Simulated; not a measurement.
# Run report: C$_{2}$H$_{4}$O, single-point calculation

System: C$_{2}$H$_{4}$O.
Method: RKS PBE0-D4/def2-TZVPPD.

The input adds 1 ghost centres (basis functions without nuclei or electrons, not drawn) at the places of a partner molecule, so the energy is that in the basis of the pair. The geometry: rigid move from PBE0-D4/def2-TZVPD.

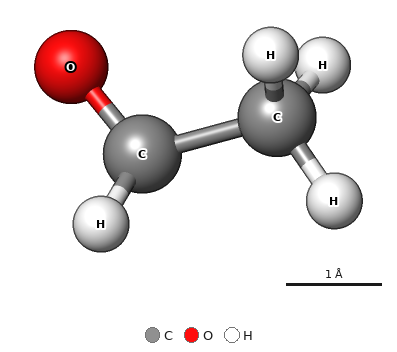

**Figure 1.** The structure (ball-and-stick view, seen at a tilt).

## Input file
```yaml
crystal:
  periodic: [false, false, false]
  atoms:
    - {symbol: C, position_ang: [0.672149, 0.399082, 2.060761]}
    - {symbol: C, position_ang: [-0.493023, -0.257733, 1.313518]}
    - {symbol: O, position_ang: [-1.649237, 0.180903, 1.532403]}
    - {symbol: H, position_ang: [0.559264, 0.203097, 3.133517]}
    - {symbol: H, position_ang: [0.627809, 1.479379, 1.897288]}
    - {symbol: H, position_ang: [1.642117, 0.018009, 1.724836]}
    - {symbol: H, position_ang: [-0.351456, -1.371852, 1.292604]}
basis:
  gaussian:
    orbitals: "def2-TZVPPD.json"
    ghost_atoms:
      - {symbol: F, position_ang: [-0.139257, -0.089988, -1.790118]}
hamiltonian: {xc: pbe0, dispersion: d4}
```

Launched with:
```bash
dft run in.yaml --threads 4 --pin off --events-out ev --progress --plain --max-ram 9574MiB
```

## Log
```
Functional definition: PBE0
  name "PBE0"
  cite "Adamo & Barone, J. Chem. Phys. 110, 6158 (1999) doi:10.1063/1.478522"
  cite "Perdew, Burke & Ernzerhof, Phys. Rev. Lett. 77, 3865 (1996) doi:10.1103/PhysRevLett.77.3865"
  parent pbe
  parameter a = 0.25
  parameter kappa = 0.804
  parameter beta = 0.06672455060314922
  exchange = (1 - a)*pbe_x(kappa = kappa, mu = beta*pi^2/3) + a*exact_x
  correlation = pbe_c(beta = beta)
960 factors; their error is unknown
mean field evaluation 1: about -4176.4771 eV, gradient 5.3e1 eV
mean field evaluation 2: about -4169.0603 eV, gradient 8.1e1 eV
mean field evaluation 4: about -4182.0239 eV, gradient 2.9e0 eV
mean field evaluation 8: about -4182.0415 eV, gradient 6.8e-2 eV
mean field evaluation 16: about -4182.0343 eV, gradient 7.9e-5 eV
mean field -4182.03430746 eV, -153.6869261145 hartree, gradient 7.9e-5 eV, S^2 0.000000; 0 other end points of the search recorded, 0 dependent functions left out
reference -4182.03434237 eV, -153.6869273973 hartree; 12, 12 occupied and 210, 210 virtual orbitals, 960 factors
Total energy: -4182.09551246 eV, -153.6891753566 hartree
```

## Key numbers

```csv
quantity,value
outcome,converged
total energy,−4182.0955 eV
mean-field energy,−4182.0343 eV
dispersion energy,−0.0612 eV
SCF solution under orbital rotations,stable
hardware,"4 threads of Intel Xeon, 31 GiB of memory available, shared host"
wall time,1 s (CPU time 3.4 s)
peak memory,0.44 GiB
```
